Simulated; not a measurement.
# GaC (quartet): correlated methods under varied settings

Aim: run GaC (quartet) at one geometry under a spread of methods and options, and see what each costs and gives.

The runs use an electronic-structure code, Gaussian basis; the settings change from run to run.

23 further runs of the same task are left out: 18 that didn't finish, 5 set aside as unsound or not needed.

## 1. The geometry

The geometry is a PBE0/def2-TZVPD stationary point (not a proven minimum) of the parent state, kept for this charge and spin. No spin-orbit coupling is included. The filled d shell of Ga may be among the frozen orbitals whatever the setting's name suggests; the logs give the count.

2 atoms, charge 0, spin multiplicity 4.

Atoms are counted from 1 here; the program's logs count them from 0.

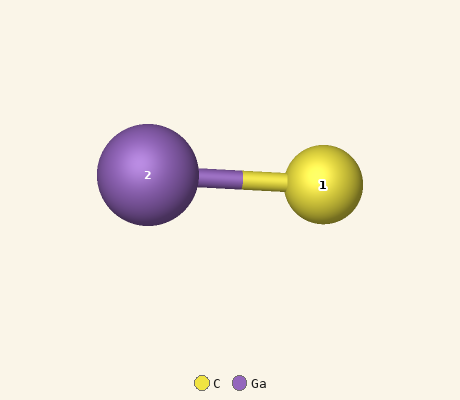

The geometry (carbon yellow, gallium purple); atoms are numbered from 1 in the order of the file.

## 2. CCSD on ROHF/6-31G*

Contents of in.yaml:

```yaml
crystal:
  periodic: [false, false, false]
  atoms:
    - {symbol: C, position_ang: [0.000000, 0.000000, 0.000000]}
    - {symbol: Ga, position_ang: [0.000000, 0.000000, 1.887000]}
basis:
  gaussian: {orbitals: "6-31G*"}
magnetization: {spin_polarized: false, initial_magnetization: 3}
hamiltonian: {pseudopotentials: {relativity: scalar}}
correlation: {method: ccsd, electrons: outside_noble_gas}
scf: {lower_state_search: off}
```

The run is started by

```sh
$ dft run in.yaml --threads 1 --pin off --events-out ev --progress --plain --max-ram 2393MiB
```

The program printed, cut to the lines that bear on the results:

```text
Functional definition: HF
  name "HF"
  cite "Fock, Z. Phys. 61, 126 (1930) doi:10.1007/BF01340294"
  parent pbe
[...]
452 factors; integrals over basis functions are off by at most 6.8e-4 eV
[...]
mean field -53768.51558942 eV, -1975.9565023023 hartree, gradient 3.2e-6 eV, S^2 3.750000; 0 other end points of the search recorded, 0 dependent functions left out
15 core orbitals not correlated: weight in the atoms' cores, before any rotation towards them, 0.984 or more for the frozen orbitals, at most 0.014 for the correlated occupied ones
reference -53768.51558942 eV, -1975.9565023023 hartree; 5, 2 occupied and 30, 33 virtual orbitals, 452 factors
second order -2.83100126 eV of doubles, -0.03915944 eV of singles
cycle   1  -3.36222589 eV  change   -4.9e-1 eV  update   7.8e-2
[...]
cycle  11  -3.69271110 eV  change    1.6e-6 eV  update   8.5e-6
Total energy: -53772.20830052 eV, -1976.0922069323 hartree
Relativity: scalar
Checks for a lower state left out: stability, starts, cluster_reference, orbital_swaps, neighbouring_geometries, increment
```

Run time: 2.7 s. Hardware: 1 thread of Intel Xeon at 2.50GHz, shared host.

From the report: correlation -3.6927 eV; T1 0.053; largest double amplitude 0.07.

## 3. CCSD on UHF/cc-pVTZ-DK

Contents of in.yaml:

```yaml
crystal:
  periodic: [false, false, false]
  atoms:
    - {symbol: C, position_ang: [0.000000, 0.000000, 0.000000]}
    - {symbol: Ga, position_ang: [0.000000, 0.000000, 1.887000]}
basis:
  gaussian: {orbitals: cc-pVTZ-DK}
magnetization: {spin_polarized: true, initial_magnetization: 3}
correlation: {method: ccsd, electrons: outside_noble_gas, diis_vectors: 12}
```

The command is unchanged.

The program printed, cut to the lines that bear on the results:

```text
Functional definition: HF
  name "HF"
  cite "Fock, Z. Phys. 61, 126 (1930) doi:10.1007/BF01340294"
  parent pbe
[...]
466 factors; integrals over basis functions are off by at most 1.2e-3 eV
[...]
mean field -53877.70040068 eV, -1979.9689701079 hartree, gradient 2.0e-6 eV, S^2 3.760257; 6 other end points of the search recorded, 0 dependent functions left out
determinant -53877.70040068 eV, -1979.9689701079 hartree, with singles and doubles -53882.00326564 eV, -1980.1270974787 hartree
determinant -53874.64602368 eV, -1979.8567238237 hartree, with singles and doubles -53878.84036093 eV, -1980.0108628746 hartree
15 core orbitals not correlated: weight in the atoms' cores, before any rotation towards them, 0.981 or more for the frozen orbitals, at most 0.017 for the correlated occupied ones
reference -53877.70040068 eV, -1979.9689701079 hartree; 5, 2 occupied and 53, 56 virtual orbitals, 466 factors
second order -3.48979216 eV of doubles, -0.00000000 eV of singles
cycle   1  -4.22703121 eV  change   -3.1e-1 eV  update   2.6e-2
[...]
cycle  11  -4.26082962 eV  change    1.2e-6 eV  update   3.0e-6
Total energy: -53881.96123030 eV, -1980.1255527084 hartree
Relativity: scalar
```

Wall time 16 s (1 thread of Intel Xeon at 2.50GHz, shared host).

From the report: ⟨S²⟩ of the determinant 3.760 (pure quartet: 3.75); correlation -4.2608 eV; T1 0.047; largest double amplitude 0.07.

## 4. CASSCF(5,8)/def2-SVP

Contents of in.yaml:

```yaml
crystal:
  periodic: [false, false, false]
  atoms:
    - {symbol: C, position_ang: [0.000000, 0.000000, 0.000000]}
    - {symbol: Ga, position_ang: [0.000000, 0.000000, 1.887000]}
basis:
  gaussian: {orbitals: def2-SVP}
magnetization: {spin_polarized: false, initial_magnetization: 3}
correlation: {active_space: {window: {electrons: 5, orbitals: 8}}}
accuracy: high
```

The command is unchanged.

The program printed, cut to the lines that bear on the results:

```text
Functional definition: HF
  name "HF"
  cite "Fock, Z. Phys. 61, 126 (1930) doi:10.1007/BF01340294"
  parent pbe
[...]
797 factors; integrals over basis functions are off by at most 4.3e-9 eV
[...]
mean field -53353.29923993 eV, -1960.6975829023 hartree, gradient 3.5e-8 eV, S^2 3.750000; 2 other end points of the search recorded, 0 dependent functions left out
reference -53353.29923993 eV, -1960.6975829023 hartree; 20, 17 occupied and 26, 29 virtual orbitals, 797 factors
state -53354.51860794 eV, -1960.7423938502 hartree
[...]
Total energy: -53354.51860794 eV, -1960.7423938502 hartree
```

Wall time 33 s (1 thread of Intel Xeon at 2.50GHz, shared host).

From the report: 560 determinants; active occupations 1.97, 1.00, 0.99, 0.99, 0.02, 0.02, 0.02, 0.01.

## 5. BCCD on ROHF/aug-cc-pVDZ

Contents of in.yaml:

```yaml
crystal:
  periodic: [false, false, false]
  atoms:
    - {symbol: C, position_ang: [0.000000, 0.000000, 0.000000]}
    - {symbol: Ga, position_ang: [0.000000, 0.000000, 1.887000]}
basis:
  gaussian: {orbitals: aug-cc-pVDZ}
magnetization: {spin_polarized: false, initial_magnetization: 3}
correlation: {method: bccd, electrons: outside_noble_gas, diis_vectors: 1}
output: {forces: true}
```

Same command.

The program printed, cut to the lines that bear on the results:

```text
Functional definition: HF
  name "HF"
  cite "Fock, Z. Phys. 61, 126 (1930) doi:10.1007/BF01340294"
  parent pbe
[...]
650 factors; integrals over basis functions are off by at most 6.5e-4 eV
[...]
mean field -53360.24361321 eV, -1960.9527839133 hartree, gradient 1.2e-6 eV, S^2 3.750000; 5 other end points of the search recorded, 0 dependent functions left out
[...]
determinant -53360.24361321 eV, -1960.9527839133 hartree, with singles and doubles -53364.07125085 eV, -1961.0934470022 hartree
determinant -53356.77831358 eV, -1960.8254365008 hartree, with singles and doubles -53361.15993025 eV, -1960.9864579435 hartree
15 core orbitals not correlated: weight in the atoms' cores, before any rotation towards them, 0.987 or more for the frozen orbitals, at most 0.011 for the correlated occupied ones
reference -53360.24361321 eV, -1960.9527839133 hartree; 5, 2 occupied and 39, 42 virtual orbitals, 650 factors
second order -2.93677672 eV of doubles, -0.04328954 eV of singles
cycle   1  -3.84831326 eV  change   -1.7e-1 eV  update   3.4e-2
[...]
cycle  24  -3.85351075 eV  change    3.4e-7 eV  update   1.9e-6
[...]
Total energy: -53364.09712396 eV, -1961.0943978215 hartree
Atom 0 at     0.000000     0.000000     0.000000 Å, force    -0.000000     0.000000    -2.491881 eV/Å
Atom 1 at     0.000000     0.000000     1.887000 Å, force     0.000000    -0.000000     2.491881 eV/Å
Dipole moment:    -0.000000     0.000000     0.330292 e Å
```

It took 33 s on 1 thread of Intel Xeon at 2.50GHz, shared host.

From the report: correlation -3.8535 eV; largest double amplitude 0.05.

## 6. BCCD on UHF/6-31G

Contents of in.yaml:

```yaml
crystal:
  periodic: [false, false, false]
  atoms:
    - {symbol: C, position_ang: [0.000000, 0.000000, 0.000000]}
    - {symbol: Ga, position_ang: [0.000000, 0.000000, 1.887000]}
basis:
  gaussian: {orbitals: 6-31G}
magnetization: {spin_polarized: true, initial_magnetization: 3}
hamiltonian: {pseudopotentials: {relativity: none}}
correlation: {method: bccd, electrons: outside_noble_gas}
output: {forces: true}
```

Launched as before.

The program printed, cut to the lines that bear on the results:

```text
Functional definition: HF
  name "HF"
  cite "Fock, Z. Phys. 61, 126 (1930) doi:10.1007/BF01340294"
  parent pbe
[...]
382 factors; integrals over basis functions are off by at most 1.6e-4 eV
[...]
mean field -53352.02471249 eV, -1960.6507448829 hartree, gradient 1.8e-6 eV, S^2 3.756527; 9 other end points of the search recorded, 0 dependent functions left out
determinant -53352.02471249 eV, -1960.6507448829 hartree, with singles and doubles -53354.27860728 eV, -1960.7335739884 hartree
determinant -53349.19457983 eV, -1960.5467394260 hartree, with singles and doubles -53351.70177333 eV, -1960.6388770875 hartree
determinant -53348.65026790 eV, -1960.5267363313 hartree, with singles and doubles -53351.05717959 eV, -1960.6151887045 hartree
15 core orbitals not correlated: weight in the atoms' cores, before any rotation towards them, 0.975 or more for the frozen orbitals, at most 0.020 for the correlated occupied ones
reference -53352.02471249 eV, -1960.6507448829 hartree; 5, 2 occupied and 18, 21 virtual orbitals, 382 factors
second order -1.58486763 eV of doubles, -0.00000000 eV of singles
cycle   1  -2.25014395 eV  change   -4.2e-2 eV  update   2.4e-2
[...]
cycle  15  -2.24722969 eV  change    1.8e-7 eV  update   2.0e-7
[...]
Total energy: -53354.27194219 eV, -1960.7333290510 hartree
Atom 0 at     0.000000     0.000000     0.000000 Å, force     0.000000     0.000000    -2.474138 eV/Å
Atom 1 at     0.000000     0.000000     1.887000 Å, force     0.000000    -0.000000     2.474138 eV/Å
Dipole moment:     0.000000    -0.000000     0.222465 e Å
```

Wall time 12 s (1 thread of Intel Xeon at 2.50GHz, shared host).

From the report: ⟨S²⟩ of the determinant 3.757 (pure quartet: 3.75); correlation -2.2472 eV; largest double amplitude 0.08.

## 7. All runs side by side

Where basis and cores are those of an earlier UCCSDT(Q)/aug-cc-pVDZ run (-53364.3117 eV), and the state is the same kind, the miss against it is given.

```
                               level         correlated  functions  energy (eV)  from UCCSDT(Q) (meV)   time
CCSD on ROHF/6-31G* (relativity set)  outside noble gas         50  -53772.2083                        2.7 s
              CCSD on UHF/cc-pVTZ-DK  outside noble gas         73  -53881.9612                         16 s
                CASSCF(5,8)/def2-SVP                            46  -53354.5186                         33 s
            BCCD on ROHF/aug-cc-pVDZ  outside noble gas         59  -53364.0971                 214.6   33 s
                   BCCD on UHF/6-31G  outside noble gas         38  -53354.2719                         12 s
```

## 8. Outcome

| quantity | value |
| --- | --- |
| runs | 5 |
| quickest | CCSD on ROHF/6-31G* (relativity set), 2.7 s |
| slowest | BCCD on ROHF/aug-cc-pVDZ, 33 s |

**Reading.** Total energies in different bases, with other cores or another treatment of relativity can't be set against each other. BCCD on ROHF/aug-cc-pVDZ took 12 times as long as CCSD on ROHF/6-31G* (relativity set); the jobs differ in more than the method.
